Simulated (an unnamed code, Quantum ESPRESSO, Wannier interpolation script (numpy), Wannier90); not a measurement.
# ZrIr: spin Hall conductivity from Wannier functions, part 2 of 2

How well does ZrIr turn a charge current into a spin current?

Quantum ESPRESSO and Wannier90; PBE, plane waves, spinors with spin–orbit coupling; Wannier interpolation.

So far. Step 2 (Self-consistent run): The run, held to time reversal, converged; its Fermi energy lies at 19.05 eV on this program's zero.

**7. Check of the interpolation**

Level of this step: PBE plane-wave DFT on spinors with spin-orbit coupling, PseudoDojo norm-conserving fully relativistic potentials; Wannier interpolation (Wannier90).

Before any sum the model is held against the path.

Input file w.win:

```
(the same file with)
geninterp = true
```

Run with:

```bash
OMP_NUM_THREADS=1 postw90.x w > geninterp.out
```

Log:

```text
[excerpt: banners, tables of k-points and intermediate centres left out]
                                    SYSTEM
                                    ------
                              Lattice Vectors (Ang)
                    a_1     3.318000   0.000000   0.000000
                    a_2     0.000000   3.318000   0.000000
                    a_3     0.000000   0.000000   3.318000
                   Unit Cell Volume:      36.52827  (Ang^3)
                        Reciprocal-Space Vectors (Ang^-1)
                    b_1     1.893666   0.000000   0.000000
                    b_2     0.000000   1.893666   0.000000
                    b_3     0.000000   0.000000   1.893666
 *----------------------------------------------------------------------------*
 |   Site       Fractional Coordinate          Cartesian Coordinate (Ang)     |
 +----------------------------------------------------------------------------+
 | zr   1   0.50000   0.50000   0.50000   |    1.65900   1.65900   1.65900    |
 | ir   1   0.00000   0.00000   0.00000   |    0.00000   0.00000   0.00000    |
 *----------------------------------------------------------------------------*
 *-------------------------------- POSTW90 -----------------------------------*
 |  Number of Wannier Functions               :                36             |
 |  Number of electrons per state             :                 1             |
 |  Scissor shift applied to conduction bands :             0.000             |
 |  Number of valence bands                   :       not defined             |
 |  Fermi energy (eV)                         :             0.000             |
 |  Output verbosity (1=low, 5=high)          :                 1             |
 |  Timing Level (1=low, 5=high)              :                 1             |
[... cut ...]
 |  Global interpolation k-points defined     :                 F             |
 *----------------------------------------------------------------------------*
 *----------------------------------------------------------------------------*
 *------------------------Generic Band Interpolation--------------------------*
 |  Compute Properties at given k-points      :                 T             |
 |  Calculate band gradients                  :                 F             |
 |  Write data into a single file             :                 T             |
 *----------------------------------------------------------------------------*
 *---------------------------------- K-MESH ----------------------------------*
 +----------------------------------------------------------------------------+
 |                    Distance to Nearest-Neighbour Shells                    |
 |                    ------------------------------------                    |
 |          Shell             Distance (Ang^-1)          Multiplicity         |
 |          -----             -----------------          ------------         |
 +----------------------------------------------------------------------------+
 | The b-vectors are chosen automatically                                     |
 | The following shells are used:                       1                     |
 +----------------------------------------------------------------------------+
 |                        Shell   # Nearest-Neighbours                        |
 |                        -----   --------------------                        |
 |                          1               6                                 |
 +----------------------------------------------------------------------------+
 | Completeness relation is fully satisfied [Eq. (B1), PRB 56, 12847 (1997)]  |
 +----------------------------------------------------------------------------+
 |                  b_k Vectors (Ang^-1) and Weights (Ang^2)                  |
 |                  ----------------------------------------                  |
 |            No.         b_k(x)      b_k(y)      b_k(z)        w_b           |
 |            ---        --------------------------------     --------        |
 +----------------------------------------------------------------------------+
 |                           b_k Directions (Ang^-1)                          |
 |                           -----------------------                          |
 |            No.           x           y           z                         |
 |            ---        --------------------------------                     |
 +----------------------------------------------------------------------------+
 Reading restart information from file w.chk :
 written on   at 21:04:44 ... done
 *---------------------------------------------------------------------------*
 |                      Generic Band Interpolation routines                  |
 *---------------------------------------------------------------------------*
 |                                All done.                                  |
 *---------------------------------------------------------------------------*
 *===========================================================================*
 *===========================================================================*
 All done: postw90 exiting
```

Wannier model against the run's bands. The electronic bands at the labelled points (eV, zero at the Fermi level; # counts the bands kept):

```csv
point,#9,#10,#11,#12,#13,#14,#15,#16
Γ,-2.41,-2.41,-1.79,-1.79,1.49,1.49,1.49,1.49
X,-2.14,-2.14,-1.35,-1.35,-1.19,-1.19,0.13,0.13
M,-0.52,-0.52,-0.26,-0.26,0.41,0.41,1.02,1.02
Γ,-2.41,-2.41,-1.79,-1.79,1.49,1.49,1.49,1.49
R,-2.07,-2.07,-2.07,-2.07,-0.36,-0.36,-0.36,-0.36
X,-2.14,-2.14,-1.35,-1.35,-1.19,-1.19,0.13,0.13
```

The same for DFT:

```csv
point,#9,#10,#11,#12,#13,#14,#15,#16
Γ,-2.41,-2.41,-1.79,-1.79,1.49,1.49,1.49,1.49
X,-2.14,-2.14,-1.35,-1.35,-1.19,-1.19,0.13,0.13
M,-0.52,-0.52,-0.26,-0.26,0.41,0.41,1.02,1.02
Γ,-2.41,-2.41,-1.79,-1.79,1.49,1.49,1.49,1.49
R,-2.07,-2.07,-2.07,-2.07,-0.36,-0.36,-0.36,-0.36
X,-2.14,-2.14,-1.35,-1.35,-1.19,-1.19,0.13,0.13
```

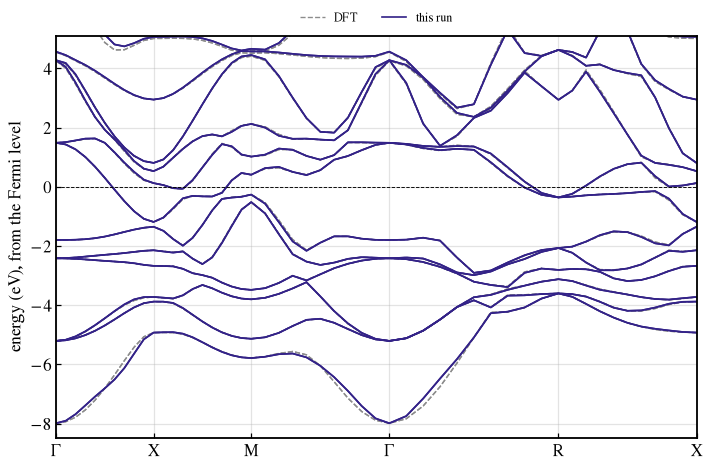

Electronic bands along the path; dashed: DFT.

Numbers from this step:

| Item | Value |
| --- | --- |
| miss along the path near the Fermi energy, r.m.s. | 0.0156 eV |
| miss along the path near the Fermi energy, largest | 0.0659 eV |

**8. Berry-phase sums**

The spin Berry curvature peaks sharply where spin–orbit coupling splits states near the Fermi energy, so the sum is repeated on finer meshes, and a temperature smooths the occupation step.

A script takes Wannier90's subspace and gauge as they are, with no iterations of its own, and reads the exact spin matrices. Pairs of states closer than 0.02 eV are damped in the spin and orbital sums (the key broadening serves the optics alone). Meshes are rounded to multiples of the Wannier mesh, and the results are averaged over the point group, which imposes its zeros and equalities. The key l_leaves_out drops the listed p shells from the orbital operator. 

Input file berry.in:

```
seed = w
model = wannier90
reduce_mesh = true
fermi_energy = 19.04989
temperature = 300
threads = 2
electrons = 13
meshes = 24 24 24  52 52 52  76 76 76
outer_window = 10.87 55.27
frozen_window = 10.87 22.05
l_leaves_out = 2 5  # p shells of the metals
broadening = 0.2
```

Run with:

```bash
python berry.py berry.in
```

Log:

```text
Wannier interpolation of Berry-phase quantities

 bands 74, functions 36, k-points 64 (4 4 4), neighbours 6
 states in the outer window: 62 to 72; frozen: 16 to 22
 subspace: Omega_I = 34.4541 A^2 [...]; least singular value of the projections 4.09e-02; [...]; share on the trial orbitals 0.9702
 total spread 58.2603 A^2
   n      centre (A)                     spread (A^2)
   1    1.6590    1.6590    1.6590     2.5353
   2    1.6590    1.6590    1.6590     2.5353
   3    1.6590    1.6590    1.6590     2.6303
   4    1.6590    1.6590    1.6590     2.6303
   5    1.6590    1.6590    1.6590     2.6303
   6    1.6590    1.6590    1.6590     2.6303
[...]
sums are averaged over 96 operations of the point group (48 with time reversal)
 Fermi level of the model for 13 electrons at 300 K: 19.2114 eV (+162 meV from the typed one)
 model ready after 6 s

 anomalous Hall conductivity at the Fermi level (S/cm)
   mesh            T = 0: yz          zx          xy    |  T: yz          zx          xy       seconds   points summed
   24   24   24          0.0         0.0         0.0  |         0.0         0.0         0.0      18.7     13824
   52   52   52          0.0         0.0         0.0  |         0.0         0.0         0.0       7.4      5376
   76   76   76          0.0         0.0         0.0  |         0.0         0.0         0.0      19.0     14080
 mesh 24 24 24: spin Hall z:xy x:yz y:zx     596.9     596.9     596.9; orbital    2159.9    2159.9    2159.9; Nernst   0.000   0.000   0.000
 mesh 52 52 52: spin Hall z:xy x:yz y:zx     599.1     599.1     599.1; orbital    2160.4    2160.4    2160.4; Nernst   0.000   0.000   0.000
 mesh 76 76 76: spin Hall z:xy x:yz y:zx     599.4     599.4     599.4; orbital    2162.1    2162.1    2162.1; Nernst   0.000   0.000   0.000
 largest part removed by the averaging on the shifted mesh 24 24 24 (noise of model and mesh): ahc 0, shc 5, ohc 9

 at the Fermi level, T = 300 K: states below 13.001, density of states 1.984 /eV a cell
[...]
plasma energies xx yy zz (eV):    6.588    6.588    6.588
[...]
spin Hall conductivity ((hbar/e) S/cm); rows current, columns field
   x         0.0        0.0        0.0
             0.0        0.0      599.4
             0.0     -599.4        0.0
   y         0.0        0.0     -599.4
             0.0        0.0        0.0
           599.4        0.0        0.0
   z         0.0      599.4        0.0
          -599.4        0.0        0.0
             0.0        0.0        0.0
 orbital (atom-centred) Hall conductivity ((hbar/e) S/cm); rows current, columns field
   x         0.0        0.0        0.0
             0.0        0.0     2162.1
             0.0    -2162.1        0.0
   y         0.0        0.0    -2162.1
             0.0        0.0        0.0
          2162.1        0.0        0.0
   z         0.0     2162.1        0.0
         -2162.1        0.0        0.0
             0.0        0.0        0.0
[...]
done after 51 s
```

The job ended after 51 s (2 threads; peak memory 0.35 GiB).

Counting electrons on the dense mesh moves the Fermi energy by +162 meV from the typed one; the mesh and smearing of the self-consistent run and the miss of the model all enter. All sums of the script use the moved value.

The model follows the run's bands within 1.5 eV of the Fermi energy to 16 meV r.m.s. and 66 meV at worst, inside the 50 and 400 meV that were set as limits.

On the meshes from coarse to fine the spin Hall component z:xy at 300 K reads 597, 599 and 599 (hbar/e) S/cm. The last step changes it by under 1 %, so at the Fermi energy the sum has settled for this model.

T = 300 K, mesh [76, 76, 76]. The spin Hall conductivity, z:xy = x:yz = y:zx by shift of the Fermi energy, zero at the neutral filling:

```csv
shift of the Fermi energy (eV),"spin Hall conductivity, z:xy = x:yz = y:zx ((hbar/e) S/cm)"
-1.50,318
-1.25,304
-1.00,339
-0.75,547
-0.50,1196
-0.25,819
0.00,599
0.25,545
0.50,526
0.75,406
1.00,532
1.25,936
1.50,435
```

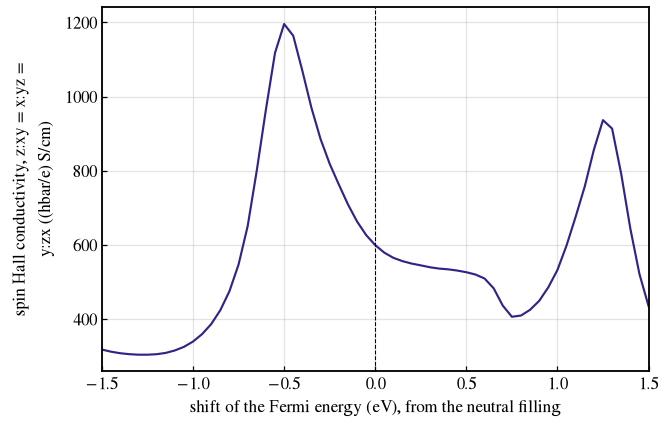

Spin Hall conductivity, z:xy = x:yz = y:zx, plotted against shift of the Fermi energy.

**9. Spin Hall conductivity by postw90**

postw90 gives one component by its own formula, as a check of size and sign.

Input file w.win:

```
(the same file with)
berry = true
berry_task = shc
shc_method = qiao
berry_kmesh = 12 12 12
shc_alpha = 1
shc_beta = 2
shc_gamma = 3
kubo_adpt_smr = false
kubo_smr_fixed_en_width = 0.05
fermi_energy_min = 18.0499
fermi_energy_max = 20.0499
fermi_energy_step = 0.1
```

Run with:

```bash
OMP_NUM_THREADS=1 mpirun -n 2 postw90.x w > shc.out
```

Log:

```text
[excerpt: banners, tables of k-points and intermediate centres left out]
                                    SYSTEM
                                    ------
                              Lattice Vectors (Ang)
                    a_1     3.318000   0.000000   0.000000
                    a_2     0.000000   3.318000   0.000000
                    a_3     0.000000   0.000000   3.318000
                   Unit Cell Volume:      36.52827  (Ang^3)
                        Reciprocal-Space Vectors (Ang^-1)
                    b_1     1.893666   0.000000   0.000000
                    b_2     0.000000   1.893666   0.000000
                    b_3     0.000000   0.000000   1.893666
 *----------------------------------------------------------------------------*
 |   Site       Fractional Coordinate          Cartesian Coordinate (Ang)     |
 +----------------------------------------------------------------------------+
 | zr   1   0.50000   0.50000   0.50000   |    1.65900   1.65900   1.65900    |
 | ir   1   0.00000   0.00000   0.00000   |    0.00000   0.00000   0.00000    |
 *----------------------------------------------------------------------------*
 *-------------------------------- POSTW90 -----------------------------------*
 |  Number of Wannier Functions               :                36             |
 |  Number of electrons per state             :                 1             |
 |  Scissor shift applied to conduction bands :             0.000             |
 |  Number of valence bands                   :       not defined             |
 |  Fermi energy     :      21 steps from   18.050 to   20.050 eV             |
 |  Output verbosity (1=low, 5=high)          :                 1             |
 |  Timing Level (1=low, 5=high)              :                 1             |
[... cut ...]
 +----------------------------------------------------------------------------+
 | Completeness relation is fully satisfied [Eq. (B1), PRB 56, 12847 (1997)]  |
 +----------------------------------------------------------------------------+
 |                  b_k Vectors (Ang^-1) and Weights (Ang^2)                  |
 |                  ----------------------------------------                  |
 |            No.         b_k(x)      b_k(y)      b_k(z)        w_b           |
 |            ---        --------------------------------     --------        |
 +----------------------------------------------------------------------------+
 |                           b_k Directions (Ang^-1)                          |
 |                           -----------------------                          |
 |            No.           x           y           z                         |
 |            ---        --------------------------------                     |
 +----------------------------------------------------------------------------+
 Reading restart information from file w.chk :
 written on   at 21:04:44 ... done
 Reading overlaps from w.mmn in get_AA_R
 Reading spin matrices from w.spn in get_SS_R : Created
 Reading spin matrices from w.spn in get_SHC_R : Created
 Reading overlaps from w.mmn in get_SHC_R
 Properties calculated in module  b e r r y
   * Spin Hall Conductivity
     Qiao's SHC (Phys.Rev.B 98.214402)
     Fermi energy scan
 Calculation started
   k-points       wall      diff
 Interpolation grid: 12 12 12
 Using fixed smearing
       fixed smearing width    0.050 eV
 Output data files related to Spin Hall conductivity:
   * w-shc-fermiscan.dat
 All done: postw90 exiting
```

T = 0 K, mesh [12, 12, 12]. The spin Hall conductivity, z:xy by shift of the Fermi energy, zero at the Fermi energy typed for the model:

```csv
shift of the Fermi energy (eV),"spin Hall conductivity, z:xy ((hbar/e) S/cm)"
-1.000,295
-0.900,251
-0.800,252
-0.700,393
-0.600,-323
-0.500,389
-0.400,2686
-0.300,2982
-0.200,939
-0.100,955
0.000,927
0.100,1079
0.200,705
0.300,816
0.400,527
0.500,600
0.600,461
0.700,524
0.800,475
0.900,190
1.000,146
```

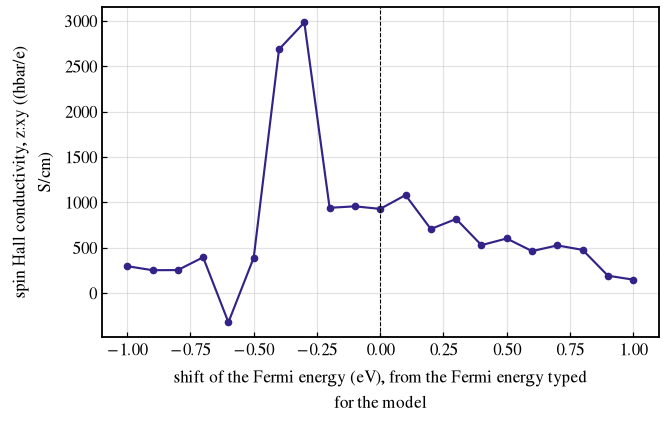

Spin Hall conductivity, z:xy against shift of the Fermi energy.

The scan is centred on the Fermi energy typed for the model. At zero temperature and on this coarse mesh it is a rough check: at zero shift it gives 927, and the dense sum at 300 K gave 599 for this component, at a Fermi energy moved by +162 meV. The two also damp close pairs of states differently (0.05 and 0.02 eV), which matters where spin–orbit splittings are that small.

**10. Size in conductance quanta**

The volume an atom is 18.26 Å³, and its cube root, d = 2.63 Å, serves as a length scale. One conductance quantum over that length gives (e²/h)/d = 3.874×10⁻⁵ S / 2.63×10⁻⁸ cm = 1473 S/cm. The computed 599 (ħ/e) × S/cm is 0.41 of that. For a sample with a resistivity of 50 μΩ cm (σ = 2×10⁴ S/cm, a value assumed for the example) the spin Hall angle, θ = (2e/ħ) σ_s/σ, would be 2 × 599/20000 = 6.0 %; authors who leave out the factor 2 quote half of that.

**11. What came out**

```yaml
spin_hall_conductivity_z_xy_spin_current_field_at_300_k: 599 (hbar/e) S/cm
wannier_functions: 36, miss along the path 16 meV r.m.s. near the Fermi energy
```

**Reading.** The spin Hall conductivity z:xy is 599 (hbar/e) S/cm, a sizeable value. Within ±1.0 eV this spin Hall component is largest in size, about 1196, with the Fermi energy shifted by -0.50 eV; away from zero shift the mesh wasn't checked. Along the transition series the intrinsic spin Hall conductivity tends to be negative up to about seven s and d electrons an atom and positive beyond, following the sign of L·S. This crystal has 6.5, near the change of sign. Only the intrinsic part is computed; wherever there are carriers, scattering adds side-jump and skew parts of either sign.

[Logs and program files are shortened in this print: banners, set-up blocks, solver, clock and traceback lines can be left out without a mark of their own.]

[Logs are printed without paths, hosts, clocks, repeated set-up lines and the standing remarks that a program may print on its own settings, such as how far it seeks lower states.]

[Hosts, paths, dates, database ids (printed as entryN), source tags and the programs' standing remarks are cut or masked in the printed files.]

[Where a cell is said to come from a database of computed structures, the database is the Materials Project.]

[Lattice constants of own cells that a recipe calls measured were typed without a cited source.]

[This study's Quantum ESPRESSO runs used version 7.5.]
